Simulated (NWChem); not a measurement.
# C2H6S (dimethyl sulfide) at B3LYP/6-31G(d) (spherical functions)

What is the vertical ionisation energy of C2H6S (dimethyl sulfide) at B3LYP/6-31G* (spherical functions)? 

The results are computed with NWChem 7.3.0.

**The experiment to reproduce.**

NIST CCCBDB quotes, for the gas: dipole moment 1.5 D.

The results are compared with them further down.

**1. The molecule**

C2H6S: 9 atoms, total charge 0, spin state singlet. As SMILES, `CSC`. The shape is that of a PBE0-D4/def2-TZVP optimisation.

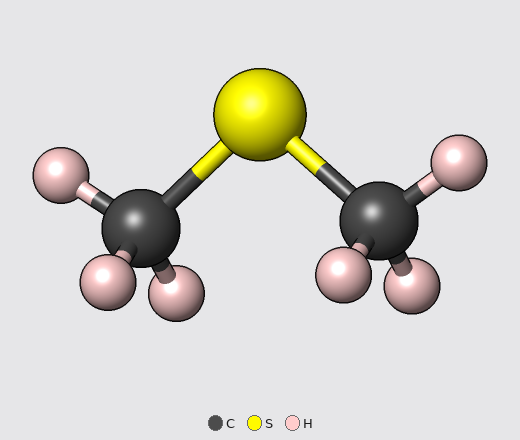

Viewed from a chosen angle; carbon dark grey, sulfur yellow, hydrogen pink.

**2. A single-point energy at B3LYP/6-31G(d) (spherical functions)**

File c2h6s.nw:

```
start c2h6s
memory stack 880 mb heap 220 mb global 1100 mb

geometry noautosym nocenter noautoz
   C     -0.474900     1.046900    -0.732500
   S      0.826500    -0.185400    -0.836000
   C      0.522600    -1.063400     0.700100
   H     -1.461300     0.579200    -0.706700
   H     -0.404700     1.666000    -1.627400
   H     -0.347400     1.684100     0.145100
   H     -0.474300    -1.508800     0.710500
   H      1.262800    -1.861300     0.767400
   H      0.639300    -0.403800     1.562500
end

basis spherical bse
   * library 6-31G*
end

dft
   xc b3lyp
   grid fine
   convergence energy 1e-08
   maxiter 100
   mulliken
   noprint "final vectors analysis"
end

task dft energy
```

Command:

```sh
$ nwchem c2h6s.nw > c2h6s.out
```

What it wrote:

```text
[...]
          Wavefunction type:  closed shell.
          No. of atoms     :     9
          No. of electrons :    34
[...]
          Charge           :     0
          Spin multiplicity:     1
[...]
          AO basis - number of functions:    58
[...]
              XC Information
              --------------
                         B3LYP Method XC Potential
                     Hartree-Fock (Exact) Exchange  0.200
                        Slater Exchange Functional  0.800 local
                    Becke 1988 Exchange Functional  0.720 non-local
              Lee-Yang-Parr Correlation Functional  0.810
                  VWN I RPA Correlation Functional  0.190 local
[...]
 d= 0,ls=0.0,diis     1   -477.9789397391 -5.89D+02  9.63D-03  2.51D-01     2.1
[...]
 d= 0,ls=0.0,diis     8   -478.0087868455 -1.72D-09  2.07D-07  1.02D-10    12.8
         Total DFT energy =     -478.008786845483
      One electron energy =     -877.407610016657
           Coulomb energy =      326.839918703885
    Exchange-Corr. energy =      -38.838169499066
 Nuclear repulsion energy =      111.397073966355
[...]
      Total Density - Mulliken Population Analysis
     ---------------------------------------------
    Atom       Charge   Shell Charges
 -----------   ------   -------------------------------------------------------
    1 C    6     6.58   2.00  0.67  2.10  0.69  1.08  0.04
    2 S   16    15.90   2.00  2.00  5.97  1.35  3.01  0.49  1.02  0.07
    3 C    6     6.58   2.00  0.67  2.10  0.69  1.08  0.04
    4 H    1     0.83   0.52  0.30
    5 H    1     0.82   0.52  0.29
    6 H    1     0.83   0.52  0.30
    7 H    1     0.83   0.52  0.30
    8 H    1     0.82   0.52  0.29
    9 H    1     0.83   0.52  0.30
[...]
```

Run time: 14 s. Hardware: 1 thread of Intel Xeon Platinum 8488C (Sapphire Rapids), shared host; peak memory 0.11 GiB.

**3. The doublet cation at the same level**

File work.nw:

```
start work
memory stack 880 mb heap 220 mb global 1100 mb
charge 1
geometry noautosym nocenter noautoz
C     -0.474900     1.046900    -0.732500
S      0.826500    -0.185400    -0.836000
C      0.522600    -1.063400     0.700100
H     -1.461300     0.579200    -0.706700
H     -0.404700     1.666000    -1.627400
H     -0.347400     1.684100     0.145100
H     -0.474300    -1.508800     0.710500
H      1.262800    -1.861300     0.767400
H      0.639300    -0.403800     1.562500
end
basis spherical bse
* library 6-31G*
end
dft
xc b3lyp
mult 2
grid fine
convergence energy 1e-08
iterations 100
mulliken
noprint "final vectors analysis"
end
task dft
```

Command:

```sh
$ nwchem work.nw > work.out
```

What it wrote:

```text
[...]
          Wavefunction type:  spin polarized.
          No. of atoms     :     9
          No. of electrons :    33
[...]
          Charge           :     1
          Spin multiplicity:     2
[...]
          AO basis - number of functions:    58
[...]
              XC Information
              --------------
                         B3LYP Method XC Potential
                     Hartree-Fock (Exact) Exchange  0.200
                        Slater Exchange Functional  0.800 local
                    Becke 1988 Exchange Functional  0.720 non-local
              Lee-Yang-Parr Correlation Functional  0.810
                  VWN I RPA Correlation Functional  0.190 local
[...]
 d= 0,ls=0.0,diis     1   -477.6279371566 -5.89D+02  8.46D-03  1.58D-01     3.0
[...]
 d= 0,ls=0.0,diis    10   -477.6931961851 -2.51D-09  8.93D-07  2.06D-09    20.0
[...]
         Total DFT energy =     -477.693196185079
      One electron energy =     -868.074788540645
           Coulomb energy =      317.499850596712
    Exchange-Corr. energy =      -38.515332207500
 Nuclear repulsion energy =      111.397073966355
[...]
      Total Density - Mulliken Population Analysis
     ---------------------------------------------
    Atom       Charge   Shell Charges
 -----------   ------   -------------------------------------------------------
    1 C    6     6.68   2.00  0.68  2.12  0.73  1.12  0.03
    2 S   16    15.33   2.00  2.00  5.97  1.45  2.85  0.41  0.57  0.08
    3 C    6     6.68   2.00  0.68  2.12  0.73  1.12  0.03
    4 H    1     0.72   0.50  0.22
    5 H    1     0.72   0.51  0.21
    6 H    1     0.72   0.50  0.22
    7 H    1     0.72   0.50  0.22
    8 H    1     0.72   0.51  0.21
    9 H    1     0.72   0.50  0.22
[...]
      <S2> =      0.7535 (Exact =     0.7500)
[...]
```

Run time: 21 s. Hardware: 1 thread of Intel Xeon Platinum 8488C (Sapphire Rapids), shared host; peak memory 0.12 GiB.

**4. Results**

Level: B3LYP/6-31G* (spherical functions).

| quantity | value |
| --- | --- |
| singlet C2H6S: total energy | -478.00879 Eh |
| singlet C2H6S: dipole moment | 1.70 D |
| doublet cation: total energy | -477.69320 Eh |
| doublet cation: ⟨S²⟩ | 0.753 |
| vertical ionisation energy (to the doublet cation) | 8.588 eV |

What this shows: The vertical ionisation energy comes to 8.59 eV (829 kJ/mol). Mulliken charges (singlet C2H6S) run from -0.58 on C1 to +0.18 on H5. At B3LYP/6-31G*: The measured dipole moment is 1.50 D (NIST CCCBDB); the computed value is 0.20 D (13 %) too high.
